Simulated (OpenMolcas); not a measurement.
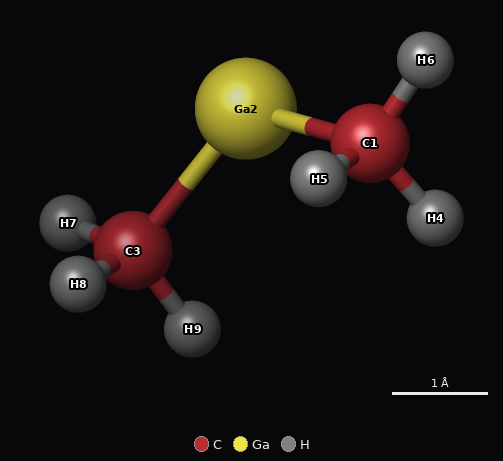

**Figure 1.** The structure (ball-and-stick view, seen at a tilt; atoms are numbered from 1 in the order of the input). Sticks mark near contacts. Bond lengths as drawn: C–Ga 2.00 Å and C–H 1.09 Å.

## Single-point calculation, with input and output: C2H6Ga (charge +1)

The run: single-point calculation of C2H6Ga, charge +1. Method and program: B3LYP/6-31G*, RKS (OpenMolcas 26.06).

The geometry is that of the parent species in another charge or spin state. The geometry comes from this level: PBE0-D4/def2-TZVP.

### Input file
```
>>> EXPORT MOLCAS_PRINT=2
&GATEWAY
BasLib = $CurrDir
BasisSet
C.6-31Gs....
C1 -1.246620 1.163020 0.175280 angstrom
C3 1.273950 -1.139610 -0.126050 angstrom
End of Basis
BasisSet
Ga.6-31Gs....
Ga2 0.456630 0.385560 0.873010 angstrom
End of Basis
BasisSet
H.6-31Gs....
H4 -2.014290 0.382510 0.177460 angstrom
H5 -1.092470 1.479700 -0.861100 angstrom
H6 -1.602690 2.011340 0.758180 angstrom
H7 2.201980 -1.496820 0.318200 angstrom
H8 1.469380 -0.822030 -1.155250 angstrom
H9 0.554120 -1.963680 -0.159730 angstrom
End of Basis
&SEWARD
GridInput
Grid=UltraFine
End of Grid
&SCF
Charge = 1
KSDFT = B3LYP
Thresholds = 1e-10 1e-07 1e-07 1e-05
PrOrbitals = 1 1
```

Launch command:
```bash
export MOLCAS_MEM=1860
pymolcas job.inp > job.log
```

### The program's output
```
--- Start Module: gateway ---

                                              &GATEWAY

                       available to each process: 1.9 GB of memory, 1 thread

 Basis Set     1 Label: C.6-31GS....
 Basis set is read from library:.
 basistype.tbl is not found

 Basis Set     2 Label: GA.6-31GS....
 Basis set is read from library:.
 basistype.tbl is not found

 Basis Set     3 Label: H.6-31GS....
 Basis set is read from library:.
 basistype.tbl is not found

++    Symmetry information:
      ---------------------

                    Character Table for C1

                             E
                    a        1  x, y, xy, Rz, z, xz, Ry, yz, Rx, I
--

++    Basis set information:
      ----------------------

      Basis set label: C.6-31GS.........

      Electronic valence basis set:
      ------------------
      Associated Effective Charge   6.000000 au
      Associated Actual Charge      6.000000 au
      Nuclear Model: Point charge

      Shell  nPrim  nBasis  Cartesian Spherical Contaminant
         s      10       3        X
         p       4       2        X
         d       1       1                 X

      Basis set label: GA.6-31GS.........

      Electronic valence basis set:
      ------------------
      Associated Effective Charge  31.000000 au
      Associated Actual Charge     31.000000 au
      Nuclear Model: Point charge

      Shell  nPrim  nBasis  Cartesian Spherical Contaminant
         s      22       5        X
         p      16       4        X
         d       5       3                 X

      Basis set label: H.6-31GS.........

      Electronic valence basis set:
      ------------------
      Associated Effective Charge   1.000000 au
      Associated Actual Charge      1.000000 au
      Nuclear Model: Point charge

      Shell  nPrim  nBasis  Cartesian Spherical Contaminant
         s       4       2        X
--

++    Molecular structure info:
      -------------------------

                    ************************************************
                    **** Cartesian Coordinates / bohr, angstrom ****
                    ************************************************

     Center  Label                x              y              z                     x              y              z
        1      C1              -2.355770       2.197789       0.331231             -1.246620       1.163020       0.175280
        2      C3               2.407417      -2.153551      -0.238200              1.273950      -1.139610      -0.126050
        3      GA2              0.862906       0.728603       1.649750              0.456630       0.385560       0.873010
        4      H4              -3.806456       0.722839       0.335351             -2.014290       0.382510       0.177460
        5      H5              -2.064469       2.796228      -1.627243             -1.092470       1.479700      -0.861100
        6      H6              -3.028645       3.800882       1.432753             -1.602690       2.011340       0.758180
        7      H7               4.161139      -2.828580       0.601311              2.201980      -1.496820       0.318200
        8      H8               2.776726      -1.553412      -2.183106              1.469380      -0.822030      -1.155250
        9      H9               1.047135      -3.710817      -0.301846              0.554120      -1.963680      -0.159730

                    ***************************************
                    *    InterNuclear Distances / bohr    *
                    ***************************************

               1 C1            2 C3            3 GA2           4 H4            5 H5            6 H6
    1 C1       0.000000
    2 C3       6.476601        0.000000
    3 GA2      3.775828        3.775802        0.000000
    4 H4       2.068812        6.871302        4.850837        0.000000
    5 H5       2.068479        6.813774        4.856262        3.344433        0.000000
    6 H6       2.058158        8.233961        4.962878        3.359111        3.361925        0.000000
    7 H7       8.234527        2.058151        4.962975        8.727307        8.681193        9.814991
    8 H8       6.836367        2.068627        4.853976        7.406904        6.531884        8.685921
    9 H9       6.847787        2.068694        4.852949        6.604595        7.333512        8.720461

               7 H7            8 H8            9 H9
    7 H7       0.000000
    8 H8       3.360898        0.000000
    9 H9       3.360217        3.344402        0.000000

                    *******************************************
                    *    InterNuclear Distances / angstrom    *
                    *******************************************

               1 C1            2 C3            3 GA2           4 H4            5 H5            6 H6
    1 C1       0.000000
    2 C3       3.427270        0.000000
    3 GA2      1.998082        1.998068        0.000000
    4 H4       1.094768        3.636137        2.566952        0.000000
    5 H5       1.094592        3.605694        2.569823        1.769798        0.000000
    6 H6       1.089130        4.357225        2.626242        1.777565        1.779054        0.000000
    7 H7       4.357524        1.089127        2.626293        4.618292        4.593889        5.193870
    8 H8       3.617650        1.094670        2.568613        3.919565        3.456524        4.596391
    9 H9       3.623693        1.094706        2.568070        3.495001        3.880727        4.614669

               7 H7            8 H8            9 H9
    7 H7       0.000000
    8 H8       1.778510        0.000000
    9 H9       1.778150        1.769781        0.000000

                    **************************************
                    *    Valence Bond Angles / degree    *
                    **************************************
                          Atom centers                 Phi
                      4 H4       1 C1       5 H5       107.87
                      4 H4       1 C1       6 H6       108.97
                      5 H5       1 C1       6 H6       109.11
                      7 H7       2 C3       8 H8       109.06
                      7 H7       2 C3       9 H9       109.02
                      8 H8       2 C3       9 H9       107.87
--

            Nuclear Potential Energy            167.44423006 au

--- Stop Module: gateway /rc=_RC_ALL_IS_WELL_ ---

--- Start Module: seward ---

                                              &SEWARD

                       available to each process: 1.9 GB of memory, 1 thread

               SEWARD will generate:
                  Multipole Moment integrals up to order  2
                  Kinetic Energy integrals
                  Nuclear Attraction integrals (point charge)
                  One-Electron Hamiltonian integrals
                  Velocity integrals
                  Orbital angular momentum around (  0.5979   0.5049   1.1424 )
                  Velocity quadrupole around (  0.5979   0.5049   1.1424 )
                  Two-Electron Repulsion integrals

                   Integrals are discarded if absolute value <: 1.00E-14
                   Integral cutoff threshold is set to       <: 1.00E-16

            Nuclear Potential Energy            167.44423006 au

      Basis set specifications :
      Symmetry species         a
      Basis functions           72

--- Stop Module: seward /rc=_RC_ALL_IS_WELL_ ---
--- Module seward spent 1 second ---

--- Start Module: scf ---

                                                &SCF

                       available to each process: 1.9 GB of memory, 1 thread

 ###############################################################################
 ###     Minimized-density-differences option turned off!                    ###
 ###############################################################################
++    Input section:
      --------------

      Header of the integral files:

      Cartesian coordinates in angstrom:
      -----------------------------------------------------
      No.  Label        X            Y            Z
      -----------------------------------------------------
       1   C1        -1.24662000   1.16302000   0.17528000
       2   C3         1.27395000  -1.13961000  -0.12605000
       3   GA2        0.45663000   0.38556000   0.87301000
       4   H4        -2.01429000   0.38251000   0.17746000
       5   H5        -1.09247000   1.47970000  -0.86110000
       6   H6        -1.60269000   2.01134000   0.75818000
       7   H7         2.20198000  -1.49682000   0.31820000
       8   H8         1.46938000  -0.82203000  -1.15525000
       9   H9         0.55412000  -1.96368000  -0.15973000
      -----------------------------------------------------
      Nuclear repulsion energy =  167.44423006
--

++    Orbital specifications:
      -----------------------

      Symmetry species               1
                                     a
      Frozen orbitals                0
      Aufbau                        24
      Start temperature = 0.500
      End temperature   = 0.010
      Temperature Factor= 0.460
      Deleted orbitals               0
      Total number of orbitals      72
      Number of basis functions     72
--

      Molecular charge                           1.000

      Numerical integration parameters
      --------------------------------
      Radial quadrature type:                         MHL
      Size of radial grid:                            99
      Lebedev angular grid:                           41
      Angular grid pruned with the crowding factor:  1.00E+10
                                 and fading factor:  1.00E+01
      Screening threshold for integral computation:   1.00E-11
      Radial quadrature accuracy:                     1.00E-25
      Maximum batch size:                             128
      AO values are stored on disk
      The same grid will be used for all iterations.

      DFT functional specifications
      -----------------------------
      Using Libxc version: 6.2.2
      Please cite the following reference:
      S. Lehtola, C. Steigemann, M. J.T. Oliveira, and M. A.L. Marques.,  SoftwareX 7, 1–5 (2018) doi:10.1016/j.softx.2017.11.002

      * B3LYP

++    Optimization specifications:
      ----------------------------

      SCF Algorithm: Conventional
      D(i)-D(i-1) density differences are used
      Number of density matrices in core                 5
      Maximum number of NDDO SCF iterations            400
      Maximum number of HF SCF iterations              400
      Threshold for SCF energy change             1.00E-10
      Threshold for density matrix                1.00E-07
      Threshold for Fock matrix                   1.00E-07
      Threshold for linear dependence             1.00E-09
      Threshold at which DIIS is turned on        1.50E-01
      Maximum depth in the DIIS procedure                5
      Maximum depth in the BFGS Hessian update          30
      Threshold at which QNR/C2DIIS is turned on  7.50E-02
      Threshold for Norm(delta) (QNR/C2DIIS)      1.00E-05
      All orbitals punched on: SCFORB
--

      Input vectors read from INPORB
      Orbital file label: *Guess orbitals

++ Convergence information
                                   B3LYP      iterations: Energy and convergence statistics

Iter     Tot. B3LYP      One-elec.       Two-elec.     Energy      Max Dij or  Max Fij      DNorm      TNorm      AccCon     Time
         Energy          Energy          Energy        Change      Delta Norm                                                in Sec.

 The total and one-electron energies are shifted by a value of      1000. a.u.

   1  -997.122061742 -2116.882630081   952.316338282   0.00E+00    2.92E-01*   1.26E+01*    1.10E+01   2.92E+02   None         1.
   2  -996.745989475 -2233.948687100  1069.758467568   3.76E-01*   2.21E-01*   4.94E-01*    1.08E+01   3.09E+02   EDIIS        1.
   3 -1003.182171804 -2178.313735684  1007.687333823  -6.44E+00*   5.91E-01*   2.06E-01*    6.36E+00   3.00E+02   EDIIS        1.
   4 -1002.583163851 -2188.041111148  1018.013717241   5.99E-01*   9.20E-02*   1.28E-01*    3.74E+00   3.02E+02   EDIIS        1.
   5 -1004.133727735 -2179.205794277  1007.627836486  -1.55E+00*   2.39E-01*   3.28E-02*    1.60E+00   3.00E+02   EDIIS        1.
   6 -1004.148491088 -2183.588371503  1011.995650359  -1.48E-02*   1.40E-01*   3.07E-02*    7.36E-01   3.01E+02   EDIIS        1.
   7 -1004.144824373 -2178.270945184  1006.681890754   3.67E-03*   2.17E-02*   1.95E-02*    6.17E-01   3.00E+02   EDIIS        1.

       Fermi aufbau procedure completed!
      nOcc=   24

   8 -1004.155985262 -2181.155631255  1009.555415937  -1.12E-02*   1.30E-02*   2.61E-03*    1.04E-01   3.00E+02   c2DIIS       1.
   9 -1004.156045583 -2181.386422367  1009.786146728  -6.03E-05*   8.09E-03*   1.63E-03*    6.37E-02   3.00E+02   QNRc2DIIS    1.
  10 -1004.156067087 -2181.153179242  1009.552882099  -2.15E-05*   3.24E-03*   1.27E-03*    4.02E-02   3.00E+02   QNRc2DIIS    1.
  11 -1004.156095652 -2181.282982262  1009.682656553  -2.86E-05*   7.49E-04*   3.09E-04*    1.50E-02   3.00E+02   QNRc2DIIS    1.
  12 -1004.156096720 -2181.269580374  1009.669253597  -1.07E-06*   3.85E-05*   2.73E-05*    3.03E-03   3.00E+02   QNRc2DIIS    1.
  13 -1004.156096723 -2181.267274391  1009.666947612  -2.89E-09*   1.29E-05*   1.53E-05*    1.97E-04   3.00E+02   QNRc2DIIS    1.
  14 -1004.156096724 -2181.268099902  1009.667773122  -7.67E-10*   3.31E-06    4.26E-07*    6.12E-05   3.00E+02   QNRc2DIIS    1.
  15 -1004.156096724 -2181.268125408  1009.667798628   2.27E-12*   2.04E-06    6.90E-07*    1.18E-05   3.00E+02   QNRc2DIIS    1.
  16 -1004.156096724 -2181.268105300  1009.667778519  -6.82E-12    1.66E-07    4.04E-08     7.05E-06   3.00E+02   QNRc2DIIS    1.

       Convergence after  16 Iterations
--

 *****************************************************************************************************************************
 *                                             SCF/KS-DFT Program, Final results                                             *
 *                                                       Final Results                                                       *
 *****************************************************************************************************************************

::    Total KS-DFT energy                           -2004.1560967239
      One-electron energy                           -3181.2681052998
      Two-electron energy                            1009.6677785194
      Nuclear repulsion energy                        167.4442300564
      Kinetic energy (interpolated)                  2000.1921722936
      Virial theorem                                    1.0019817718
      Total spin, S(S+1)                                0.0000000000
      Total spin, S                                     0.0000000000
      Max non-diagonal density matrix element           0.0000001174
      Max non-diagonal Fock matrix element              0.0000000142

      All orbitals with orbital energies smaller than  E(LUMO)+0.5 are printed

++    Molecular orbitals:
      -------------------

      Title: RKS-DFT orbitals

      Molecular orbitals for symmetry species 1: a

          Orbital            1         2         3         4         5         6         7         8         9        10
          Energy         -372.8191  -46.2107  -40.9670  -40.9662  -40.9629  -10.3809  -10.3809   -5.7788   -4.0640   -4.0627
          Occ. No.          2.0000    2.0000    2.0000    2.0000    2.0000    2.0000    2.0000    2.0000    2.0000    2.0000

          Orbital           11        12        13        14        15        16        17        18        19        20
          Energy           -4.0522   -1.0970   -1.0965   -1.0923   -1.0881   -1.0873   -0.8941   -0.8791   -0.6222   -0.6050
          Occ. No.          2.0000    2.0000    2.0000    2.0000    2.0000    2.0000    2.0000    2.0000    2.0000    2.0000

          Orbital           21        22        23        24        25        26        27        28        29        30
          Energy           -0.6028   -0.5954   -0.5947   -0.4912   -0.3413   -0.2633   -0.1407   -0.1305   -0.0910   -0.0578
          Occ. No.          2.0000    2.0000    2.0000    2.0000    0.0000    0.0000    0.0000    0.0000    0.0000    0.0000

          Orbital           31        32        33        34        35        36        37        38
          Energy           -0.0493   -0.0123   -0.0112    0.0070    0.0179    0.0208    0.0982    0.0995
          Occ. No.          0.0000    0.0000    0.0000    0.0000    0.0000    0.0000    0.0000    0.0000

--

++    Molecular charges:
      ------------------

      Mulliken charges per centre and basis function type
      ---------------------------------------------------

                C1      C3      GA2     H4      H5      H6      H7      H8      H9
      1s       3.3325  3.3325  7.4120  0.7508  0.7502  0.7519  0.7519  0.7504  0.7505
      2px      0.9727  1.1250  4.4493  0.0000  0.0000  0.0000  0.0000  0.0000  0.0000
      2pz      1.0810  1.0466  4.0976  0.0000  0.0000  0.0000  0.0000  0.0000  0.0000
      2py      1.1220  1.0040  4.3885  0.0000  0.0000  0.0000  0.0000  0.0000  0.0000
      3d2+     0.0019  0.0023  2.0229  0.0000  0.0000  0.0000  0.0000  0.0000  0.0000
      3d1+     0.0018  0.0033  2.0191  0.0000  0.0000  0.0000  0.0000  0.0000  0.0000
      3d0      0.0069  0.0067  2.0109  0.0000  0.0000  0.0000  0.0000  0.0000  0.0000
      3d1-     0.0050  0.0032  2.0186  0.0000  0.0000  0.0000  0.0000  0.0000  0.0000
      3d2-     0.0068  0.0070  2.0139  0.0000  0.0000  0.0000  0.0000  0.0000  0.0000
      Total    6.5307  6.5307 30.4329  0.7508  0.7502  0.7519  0.7519  0.7504  0.7505

      N-E     -0.5307 -0.5307  0.5671  0.2492  0.2498  0.2481  0.2481  0.2496  0.2495

      Total electronic charge=   48.000000

      Total            charge=    1.000000
--

++    Molecular properties:
      ---------------------

      Charge (e):
                      =    1.0000
      Dipole Moment (debye):
      Origin of the operator (angstrom)=    0.3164    0.2672    0.6046
                   X=  1.4087E-01               Y=  1.1759E-01               Z=  2.8034E-01           Total=  3.3506E-01
      Center of Charge (angstrom)
                     X=    0.34571528               Y=    0.29166422               Z=    0.66291700
      Quadrupole Moment (debye*angstrom):
      Origin of the operator (angstrom)=    0.3164    0.2672    0.6046
                  XX= -2.1377E+01              XY= -1.9912E+00              XZ=  7.3089E-01              YY= -2.1991E+01
                  YZ=  1.1858E+00              ZZ= -2.2552E+01
      In traceless form (debye*angstrom)
                  XX=  8.9425E-01              XY= -2.9867E+00              XZ=  1.0963E+00              YY= -2.6264E-02
                  YZ=  1.7787E+00              ZZ= -8.6799E-01
--

--- Stop Module: scf /rc=_RC_ALL_IS_WELL_ ---
--- Module scf spent 12 seconds ---

.##################.
.# Happy landing! #.
.##################.

    Timing: Wall=14.00 User=11.49 System=2.49
```

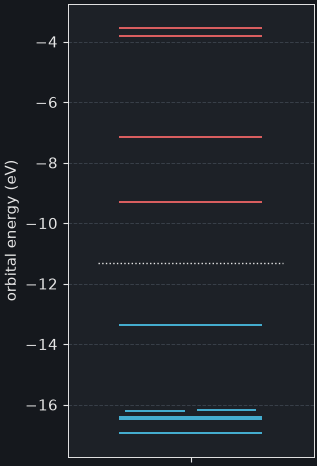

**Figure 2.** Orbital energies near the frontier; the dotted line parts filled from empty levels, and levels within 0.02 eV of each other stand side by side. Highest filled −13.37 eV, lowest empty −9.29 eV, 4.08 eV apart.

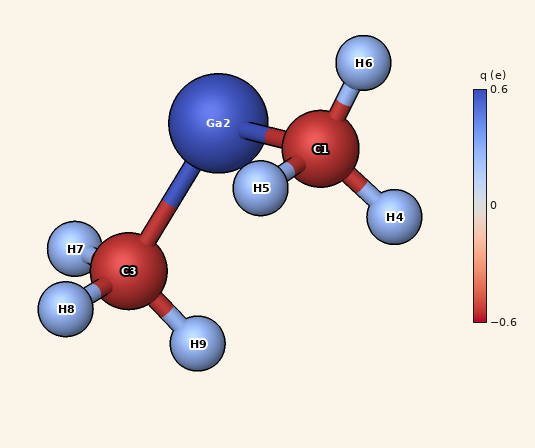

**Figure 3.** Mulliken charges, as the colour of each atom (ball-and-stick view, seen at a tilt; atoms are numbered from 1 in the order of the input). By element: C −0.53, Ga +0.57 and H +0.25 e.

### Key numbers

| quantity | value |
| --- | --- |
| outcome | converged |
| total energy | −2004.156097 hartree |
| basis functions | 72 |
| HOMO | −13.37 eV |
| LUMO | −9.29 eV |
| hardware | 1 thread of Intel Xeon (Granite Rapids), 64 GiB of memory available, shared host |
| wall time | 14 s |
| peak memory | 0.42 GiB |
